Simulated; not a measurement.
# Phonon branches of RbBr

RbBr, cubic, space group Fm3̄m (No. 225), with a = 6.854 Å. Frequencies computed with PBE from force constants that density-functional perturbation theory gave on 4 × 4 × 4 wavevectors (a plane-wave cutoff of 420 eV and 8 × 8 × 8 k-points).

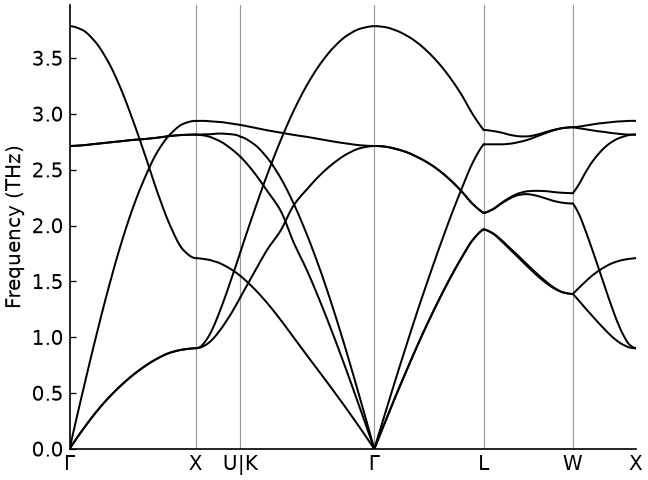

Six branches are drawn, three for each of the two atoms of the primitive cell. On the lines shown the spectrum ends at 3.79 THz, at Γ. The slopes of the acoustic branches next to Γ give speeds of sound towards X of 1.1 km/s for the two transverse waves and 3.3 km/s for the longitudinal one. Along Γ–X, for example, the two lowest branches coincide: they are the transverse acoustic pair, which reaches 0.90 THz at X. Close to Γ the long-range electric field of the longitudinal optical vibrations matters: towards X the highest mode starts at 3.79 THz, while without that field no zone-centre mode would lie above 2.71 THz.

Run time: 84 s on 4 threads of Arm Neoverse V2, shared host (DFPT phonons, PBE, RbBr, 2 atoms, k-mesh 8×8×8, cutoff 420 eV, q-mesh 4×4×4).
